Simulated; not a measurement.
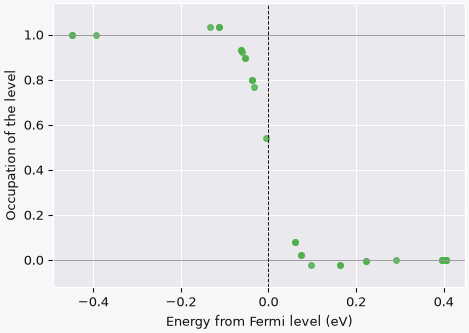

Occupations of the one-electron levels of the k mesh against their energy, from a run on Pb, space group Fm-3m (No. 225), 1 atom in the cell, with the program.

**Which smearing scheme was used (Fermi-Dirac, Gaussian, Methfessel-Paxton or cold), and about what width?**

Methfessel-Paxton smearing with a width of 0.1 eV. The occupations overshoot on both sides, up to 1.034 below the Fermi level and down to −0.022 above it.

The run behind this took 12 s (wall time) on one thread of AMD EPYC 9R45 (Zen 5). The host was shared, and the program was a development build.
